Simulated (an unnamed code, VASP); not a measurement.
# Cross-check of GaAs between VASP and the unnamed code

Wanted: the spread between two codes on one cell, functional and k mesh. The cell comes out of the VASP series on this material, whose earlier steps may have relaxed, scaled or displaced it; both programs get it as it stands.

Method: plane waves, with VASP 6.6.1 beside it; relaxation of cell and atoms at PBE and zone-centre phonons at LDA, in the unnamed code.

### 1. Starting point

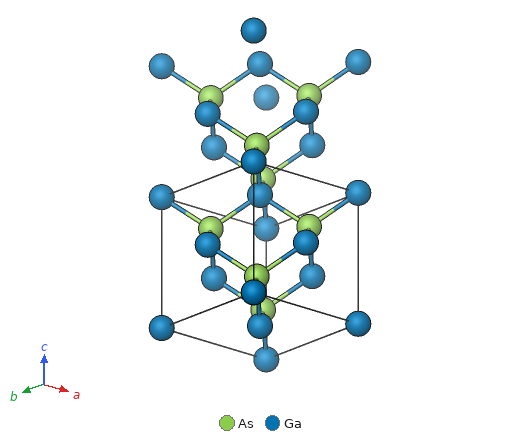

Start, viewed from a free direction; arsenic green, gallium blue. 1×1×2 cells are drawn. This picture shows the conventional cell, with its axes. Bonds to atoms that aren't drawn are left out. Some periodic images of atoms are drawn too.

### 2. VASP: relaxation of cell and atoms, PBE

The relaxed volume is the usual yardstick between codes: its relative difference is about their pressure difference at one cell divided by the bulk modulus.

Lines of VASP's logs that name or quote its potential files are left out.

File INCAR:

```
SYSTEM = GaAs
PREC = Accurate
ENCUT = 450
EDIFF = 1E-07
NELM = 100
ISMEAR = 0
SIGMA = 0.03
LREAL = .FALSE.
ALGO = Normal
GGA = PE
NBANDS = 15
LORBIT = 11
LWAVE = .FALSE.
LCHARG = .FALSE.
KPAR = 2
IBRION = 2
NSW = 50
ISIF = 3
EDIFFG = -0.002
```

File POSCAR:

```
GaAs
1.0
    0.0000000000      2.8727686098      2.8727686098
    2.8727686098      0.0000000000      2.8727686098
    2.8727686098      2.8727686098      0.0000000000
As Ga
1 1
Direct
    0.7500000000      0.7500000000      0.7500000000
    0.0000000000      0.0000000000      0.0000000000
```

File KPOINTS:

```
Automatic mesh
0
Gamma
6 6 6
0 0 0
```

Potentials, in the order of the species: As and Ga_d (PBE family, release 64).

On the command line:

```console
> mpirun -np 2 vasp_std
```

Numbers of over 12 decimals in the logs are rounded to 6 here.

The log of the run:

```text
[banner, memory and clock lines left out]
running    2 mpi-ranks, on    1 nodes
 distrk:  each k-point on    1 cores,    2 groups
 distr:  one band on    1 cores,    1 groups

 POSCAR found type information on POSCAR AsGa
 POSCAR found :  2 types and       2 ions
 LDA part: xc-table for (Slater+PW92), standard interpolation
 POSCAR, INCAR and KPOINTS ok, starting setup
 FFT: planning ... GRIDC
 FFT: planning ... GRID_SOFT
 FFT: planning ... GRID
 WAVECAR not read
 entering main loop
       N       E                     dE             d eps       ncg     rms          rms(c)
DAV:   1     0.759787841499E+02    0.75979E+02   -0.83719E+03   488   0.150E+03
DAV:   2    -0.263606867746E+01   -0.78615E+02   -0.75463E+02   550   0.286E+02
DAV:   3    -0.832368905805E+01   -0.56876E+01   -0.56669E+01   578   0.658E+01
DAV:   4    -0.840408915902E+01   -0.80400E-01   -0.80390E-01   572   0.858E+00
DAV:   5    -0.840535925643E+01   -0.12701E-02   -0.12701E-02   621   0.979E-01    0.277E+00
DAV:   6    -0.826305812735E+01    0.14230E+00   -0.22680E-01   727   0.801E+00    0.166E+00
DAV:   7    -0.824591167873E+01    0.17146E-01   -0.61274E-02   602   0.179E+00    0.560E-01
DAV:   8    -0.824688478848E+01   -0.97311E-03   -0.10250E-02   585   0.121E+00    0.930E-02
DAV:   9    -0.824729497501E+01   -0.41019E-03   -0.98213E-04   592   0.413E-01    0.530E-02
DAV:  10    -0.824736756831E+01   -0.72593E-04   -0.71834E-05   629   0.821E-02    0.290E-02
DAV:  11    -0.824742447757E+01   -0.56909E-04   -0.83551E-05   522   0.709E-02    0.377E-03
DAV:  12    -0.824742480569E+01   -0.32812E-06   -0.13812E-06   641   0.156E-02    0.154E-03
DAV:  13    -0.824742523823E+01   -0.43253E-06   -0.60030E-07   564   0.591E-03    0.645E-04
DAV:  14    -0.824742523241E+01    0.58126E-08   -0.14289E-08   457   0.146E-03
   1 F= -.82474252E+01 E0= -.82474251E+01  d E =-.824743E+01
 curvature:   0.00 expect dE= 0.000E+00 dE for cont linesearch  0.000E+00
 trial: gam= 0.00000 g(F)=  0.389E-45 g(S)=  0.176E-04 ort = 0.000E+00 (trialstep = 0.100E+01)
 search vector abs. value=  0.176E-04
 bond charge predicted
       N       E                     dE             d eps       ncg     rms          rms(c)
DAV:   1    -0.824762561732E+01   -0.20038E-03   -0.24468E-03   606   0.885E-01    0.802E-02
DAV:   2    -0.824747384184E+01    0.15178E-03   -0.25174E-04   599   0.332E-01    0.370E-02
DAV:   3    -0.824743460964E+01    0.39232E-04   -0.43562E-05   613   0.120E-01    0.792E-03
DAV:   4    -0.824743086706E+01    0.37426E-05   -0.41149E-06   560   0.268E-02    0.285E-03
DAV:   5    -0.824743016831E+01    0.69875E-06   -0.35602E-07   550   0.800E-03    0.558E-04
DAV:   6    -0.824743016022E+01    0.80922E-08   -0.15967E-08   303   0.162E-03
   2 F= -.82474302E+01 E0= -.82474299E+01  d E =-.492780E-05
 trial-energy change:   -0.000005  1 .order   -0.000005   -0.000018    0.000008
 step:   0.6801(harm=  0.6801)  dis= 0.00000  next Energy=    -8.247431 (dE=-0.598E-05)
 bond charge predicted
       N       E                     dE             d eps       ncg     rms          rms(c)
DAV:   1    -0.824745057388E+01   -0.20406E-04   -0.24838E-04   606   0.281E-01    0.257E-02
DAV:   2    -0.824743512041E+01    0.15453E-04   -0.25690E-05   592   0.106E-01    0.118E-02
DAV:   3    -0.824743138356E+01    0.37368E-05   -0.44288E-06   606   0.383E-02    0.254E-03
DAV:   4    -0.824743115250E+01    0.23105E-06   -0.41457E-07   508   0.847E-03    0.918E-04
DAV:   5    -0.824743114930E+01    0.32032E-08   -0.33597E-08   247   0.257E-03
   3 F= -.82474311E+01 E0= -.82474309E+01  d E =-.591689E-05
 curvature:  -0.34 expect dE=-0.366E-06 dE for cont linesearch -0.366E-06
 trial: gam=-0.18619 g(F)=  0.497E-44 g(S)=  0.108E-05 ort = 0.435E-05 (trialstep = 0.936E+00)
 search vector abs. value=  0.660E-07
 reached required accuracy - stopping structural energy minimisation
```

From OUTCAR (step 2):

```text
ion  position               nearest neighbor table
   1  0.750  0.750  0.750-   2 2.49   2 2.49   2 2.49   2 2.49
   2  0.000  0.000  0.000-   1 2.49   1 2.49   1 2.49   1 2.49

  LATTYP: Found a face centered cubic cell.
 ALAT       =     5.7455372196

 Subroutine GETGRP returns: Found 24 space group operations
 (whereof 24 operations were pure point group operations)

The static configuration has the point symmetry T_d .

 Found     16 irreducible k-points:

   k-points           NKPTS =     16   k-points in BZ     NKDIM =     16   number of bands    NBANDS=     15

   dimension x,y,z NGX =    28 NGY =   28 NGZ =   28
   dimension x,y,z NGXF=    56 NGYF=   56 NGZF=   56

   ENCUT  =  450.0 eV  33.07 Ry    5.75 a.u.   7.03  7.03  7.03*2*pi/ulx,y,z

   NELECT =      18.0000    total number of electrons

 k-points in reciprocal lattice and weights: Automatic mesh
   0.00000000  0.00000000  0.00000000       0.005
   0.16666667  0.00000000  0.00000000       0.037
   0.33333333  0.00000000  0.00000000       0.037
   0.50000000  0.00000000  0.00000000       0.019
   0.16666667  0.16666667  0.00000000       0.028
   0.33333333  0.16666667  0.00000000       0.111
   0.50000000  0.16666667  0.00000000       0.111
  -0.33333333  0.16666667  0.00000000       0.111
  -0.16666667  0.16666667  0.00000000       0.056
[...]
-0.33333333  0.33333333  0.16666667       0.111
  -0.33333333  0.50000000  0.16666667       0.056

 average (electrostatic) potential at core
       1 -50.7200       2 -66.7865

 E-fermi :   3.5714

 k-point     1 :       0.0000    0.0000    0.0000
  band No.  band energies     occupation
    ...
      5     -11.1823      2.00000
      6      -8.8936      2.00000
      7       3.4930      1.99978
      8       3.4930      1.99978
      9       3.4930      1.99978
     10       3.6437      0.00066
     11       7.1965      0.00000
     12       7.1965      0.00000
     13       7.1965      0.00000
     14      10.9266      0.00000
    ...

 k-point     2 :       0.1667    0.0000    0.0000
  band No.  band energies     occupation
    ...
      5     -11.1825      2.00000
      6      -8.5961      2.00000
      7       0.7868      2.00000
      8       3.1391      2.00000
      9       3.1391      2.00000
     10       4.9193      0.00000
     11       7.7127      0.00000
     12       7.7127      0.00000
     13       8.0206      0.00000
     14      12.2552      0.00000
    ...

 k-point     3 :       0.3333    0.0000    0.0000
  band No.  band energies     occupation
    ...
      5     -11.1810      2.00000
      6      -7.8323      2.00000
      7      -1.7245      2.00000
      8       2.6251      2.00000
      9       2.6251      2.00000
     10       4.5597      0.00000
     11       8.1373      0.00000
     12       8.1373      0.00000
     13      10.4930      0.00000
     14      12.1367      0.00000
    ...

  Total        0.0038568      0.0038568      0.0038568      0.0000000      0.0000000      0.0000000
  in kB        0.1302197      0.1302197      0.1302197      0.0000000      0.0000000      0.0000000
  external PRESSURE =       0.1302197 kB  Pullay stress =       0.0000000 kB

  energy-cutoff  :      450.00
  volume of cell :       47.45
      direct lattice vectors                 reciprocal lattice vectors
     0.000000000  2.873503319  2.873503319    -0.174003627  0.174003627  0.174003627
     2.873503319 -0.000000000  2.873503319     0.174003627 -0.174003627  0.174003627
     2.873503319  2.873503319  0.000000000     0.174003627  0.174003627 -0.174003627

 POSITION                                       TOTAL-FORCE (eV/Angst)
 -----------------------------------------------------------------------------------
      4.31025      4.31025      4.31025         0.000000      0.000000      0.000000
      0.00000      0.00000      0.00000        -0.000000     -0.000000     -0.000000
 -----------------------------------------------------------------------------------
    total drift:                               -0.000003     -0.000003     -0.000003

  FREE ENERGIE OF THE ION-ELECTRON SYSTEM (eV)
  ---------------------------------------------------
  free  energy   TOTEN  =        -8.2474311493 eV

  energy  without entropy=       -8.2474306603  energy(sigma->0) =       -8.24743090

 reached required accuracy - stopping structural energy minimisation

 total charge
# of ion       s       p       d       tot
------------------------------------------
    1        1.210   1.569   0.028   2.807
    2        0.879   0.756   9.986  11.622
--------------------------------------------------
tot          2.089   2.326  10.014  14.429

[... 3 further parts left out ...]
```

### 3. The unnamed code: relaxation of cell and atoms, PBE

The unnamed code runs on its default PAW (the set named soft_2) files.

The same cell, functional, mesh and smearing now go to the unnamed code, which takes its cutoff from its data sets.

File input.yaml:

```yaml
crystal:
  lattice:
    - [0.0, 2.8727686098, 2.8727686098]
    - [2.8727686098, 0.0, 2.8727686098]
    - [2.8727686098, 2.8727686098, 0.0]
  atoms:
    - { symbol: As, position: [0.75, 0.75, 0.75] }
    - { symbol: Ga, position: [0.0, 0.0, 0.0] }
hamiltonian:
  xc: pbe
  pseudopotentials: { kind: paw }
kpoints:
  mp_grid: { grid: [6, 6, 6] }
scf:
  occupations: { method: gaussian, width: 0.03 }
relax:
  f_tol: 0.01
  max_steps: 60
  cell: { stress_tol: 0.05 }
output:
  forces: true
  stress: true
  write_density: true
  write_potential: true
  elf: true
  volumetric_format: npy
```

On the command line:

```console
> dft run input.yaml --threads 4 --pin off --max-ram 9216MiB --backend cpu --events-out ev --progress --plain --runs-dir out
```

The log of the run:

```text
Engine: dft, aarch64-unknown-linux-gnu
Pseudopotentials: kind: paw
Pseudopotential: As, paw, valence charge 15, recommended cutoff 420 eV (normal), As.paw
Pseudopotential: Ga, paw, valence charge 13, recommended cutoff 420 eV (normal), Ga.paw
Functional definition: PBE
  parameter kappa = 0.804
  parameter beta = 0.066725
  exchange = pbe_x(kappa = kappa, mu = beta*pi^2/3)
  correlation = pbe_c(beta = beta)
Crystal: 2 atoms, lattice volume = 47.417 Å³
Basis set: ecut = 420 eV, 941 PW (Γ), exchange–correlation on 60×60×60 points (8 copies of the dense FFT grid, shifted against one another)
Bands: 18, of which v1, the nominal top of the filled ones, is band 14 counted from 1 (13 counted from 0)
Symmetry: 24 space group operations
Space group: F-43m (ITA 216), of the structure as read, at distance tolerance 3.6e-5 Å
k-points: 16 of 216 (time reversal used)
Non-local potential: As, projectors of the file, l = 0: 2, l = 1: 2, l = 2: 3, l = 3: 1
Non-local potential: Ga, projectors of the file, l = 0: 2, l = 1: 2, l = 2: 3, l = 3: 1
PAW form: soft (Blöchl's): semilocal exchange-correlation on the pseudo side does not see the compensation charge
PAW one-centre angular grid: As, 590 points (default); XC on 64 Gauss nodes
PAW one-centre angular grid: Ga, 590 points (default); XC on 64 Gauss nodes
Initial density: superposition of atomic densities (neutral atoms: chi_scale 0, normalization atom), corrected by the library's trained network
Initial wavefunctions: pseudopotential atomic-orbital guess
Functional: x = pbe(κ = 0.804, μ = 0.219515), c = pbe(β = 0.066725)
SCF iter   1: F=—  HF=-8639.836144 eV  |F-HF|=—  |Δ(HF+E_count)|=         —  Δρ=1.53e-3  dr2=1.75e-3  ethr=1.77e-3  ⟨swp⟩=5.9  Hψ=1337  notcnv=0
preconditioner: auto → none  [insulator: Δε(μ)=0.150 eV  Ē_g=15.260 eV  σ=0.030 eV  W_gap=1.00  n_scr=14 (ndim 8)  ℏωp=22.9 eV  f_vac=0.103  D(μ)=0.00/eV (n_scr^D=0)  ε∞_Penn≈3.2]
SCF iter   2: F=—  HF=-8639.835401 eV  |F-HF|=—  |Δ(HF+E_count)|=   7.44e-4  Δρ=6.68e-4  dr2=2.39e-4  ethr=6.27e-6  ⟨swp⟩=2.0  Hψ=621  notcnv=0
SCF iter   3: F=—  HF=-8639.835348 eV  |F-HF|=—  |Δ(HF+E_count)|=   5.28e-5  Δρ=2.37e-4  dr2=3.16e-5  ethr=8.54e-7  ⟨swp⟩=2.0  Hψ=432  notcnv=0
SCF iter   4: F=—  HF=-8639.835361 eV  |F-HF|=—  |Δ(HF+E_count)|=   1.30e-5  Δρ=1.20e-4  dr2=9.33e-6  ethr=1.13e-7  ⟨swp⟩=2.2  Hψ=413  notcnv=0
SCF iter   5: F=—  HF=-8639.835368 eV  |F-HF|=—  |Δ(HF+E_count)|=   6.43e-6  Δρ=3.72e-5  dr2=6.44e-7  ethr=3.33e-8  ⟨swp⟩=2.0  Hψ=352  notcnv=0
SCF iter   6: F=-8639.835368 eV  HF=-8639.835368 eV  |F-HF|=1.58e-9  |Δ(HF+E_count)|=   4.71e-7  Δρ=5.02e-6  dr2=1.77e-8  ethr=3.57e-10  ⟨swp⟩=7.9  Hψ=1812  notcnv=0
SCF 1 converged in 6 iterations: F = -8639.835368 eV  dr2 = 1.77e-8
  greatest PAW one-centre occupation: 0.999 electrons in one spin orbital (limit 2), on the As atom at site 0 (counted from 0), in its partial waves of l = 2
relax step   1: F+E_penalty+E_count = -8639.83536798 eV  Δ(F+E_penalty+E_count) = +0.000e0 eV  max|allowed force component| = 1.018e-16 eV/Å  Δτ_max = 0.0000 Å  P = -0.054 GPa  Ω = 47.417 Å³  (6 SCF iters, dr2 threshold 1.00e-7 eV, accepted)
[...]
relax step   2: F+E_penalty+E_count = -8639.83538204 eV  Δ(F+E_penalty+E_count) = -1.406e-5 eV  max|allowed force component| = 5.956e-17 eV/Å  Δτ_max = 0.0000 Å  P = -0.008 GPa  Ω = 47.381 Å³  energy of the carried Pulay correction = +7.103e-6 eV  (4 SCF iters, dr2 threshold 7.40e-9 eV, accepted)
[...]
relax step   3: F+E_penalty+E_count = -8639.83538204 eV  Δ(F+E_penalty+E_count) = -1.055e-10 eV  max|allowed force component| = 6.881e-17 eV/Å  Δτ_max = 0.0000 Å  P = -0.009 GPa  Ω = 47.381 Å³  stress off target by 8.72e-3 GPa  SCF on the basis re-selected at this cell (its energy is not comparable with the rows above)  (4 SCF iters)
basis re-selected at this cell: Δ(F+E_penalty+E_count) = -1.055e-10 eV, ΔP = -0.000 GPa vs the last step (what re-selecting the basis moved, of the pressure what is left beyond the Pulay correction that the steps carried, after the strain that the cell walked since its last selection, with what the two solves' SCF thresholds leave and, on support functions, any second-order correction that the steps lacked; it is no  [...]
SCF converged after 4 iterations
Free energy (F): -8639.835382 eV
Harris-Foulkes:  -8639.835382 eV  (|F-HF|=0.00e0)
Internal energy: -8639.835382 eV  (E = F + TS)
E sigma→0 (E₀):  -8639.835382 eV
Entropy (-TS):   -0.000000 eV (-0.000 meV/atom)
Fermi energy:    7.644177 eV
--- Per-component energies (eV) ---
  E_band       = -326.982839
  E_kinetic    = 218.264948
  E_local      = -3984.763718  (includes V_loc(G=0)·N_el)
  E_nonlocal   = -245.645906
  E_hartree    = 2000.975058
  E_xc         = -147.800893
  E_vxc        = -136.598913  (∫ρ·V_xc dr)
  E_paw        = -3824.611170  (= ΣΔE_a)
  E_vpaw       = -180.189329  (= ΣTr[D̂ρ^β])
  E_aug_tail   = -0.000109  (compensation charges beyond the density's cutoff)
  E_ewald      = -2656.253592
  E_smearing   = -0.000000  (= −TS)
  E_closure    = -0.000000  (closes the sum)
  Σ components = -8639.835382   (vs F -8639.835382, Δ=0.00e0)
--- Forces (eV/Å), atoms counted from 1 ---
  atom   1  As     0.00000000     0.00000000    -0.00000000
  atom   2  Ga    -0.00000000    -0.00000000     0.00000000
  max |Σ_I F_I| component: 1.21e-16 eV/Å
--- Stress (GPa, compression-positive) ---
       -0.008722       0.000000       0.000000
        0.000000      -0.008722       0.000000
        0.000000       0.000000      -0.008722
  P = ⅓ Tr σ = -0.0087 GPa (-0.087 kbar)
--- Band table (eV; the first three rows and the last of 16) ---
  k-point 0: bands = [... 10 lower, -4.8364, 7.5602, 7.5602, 7.5602, 7.7224, 11.2787, 11.2787, 11.2787]
  k-point 1: bands = [... 10 lower, -4.5381, 4.8571, 7.2066, 7.2066, 8.9974, 11.7954, 11.7954, 12.0986]
  k-point 2: bands = [... 10 lower, -3.7729, 2.3440, 6.6925, 6.6925, 8.6383, 12.2203, 12.2203, 14.5703]
  k-point 15: bands = [... 10 lower, -2.5023, 1.0814, 4.4232, 4.5666, 10.8359, 10.9242, 14.4830, 14.8030]
--- Relaxed structure (2 steps of the walk, 2 accepted, 1 SCFs on fresh bases) ---
  F+E_penalty+E_count = -8639.83538204 eV   max|allowed force component| = 6.881e-17 eV/Å   (the final SCF, on the basis selected at the relaxed cell)
  cell:  # Å, volume = 47.3813 Å³
    - [0.0, 2.872052, 2.872052]
    - [2.872052, 0, 2.872052]
    - [2.872052, 2.872052, 0]
  atoms:
    - { symbol: As, position: [0.75, 0.75, 0.75] }
    - { symbol: Ga, position: [0, 0, 0] }
```

It took 2.5 s on 4 threads of Arm Neoverse N1, shared host; peak memory 0.35 GiB; 7.6 s of CPU time.

[end of part 1 of 2]

[Lines on the potential files, build, host, timing and source positions are cut from VASP's logs without a mark.]

[Logs are printed without paths, hosts, clocks, repeated set-up lines and the standing remarks that a program may print on its own settings, such as how far it seeks lower states.]

[Hosts, paths, dates, database ids (printed as entryN), source tags and the programs' standing remarks are cut or masked in the printed files.]
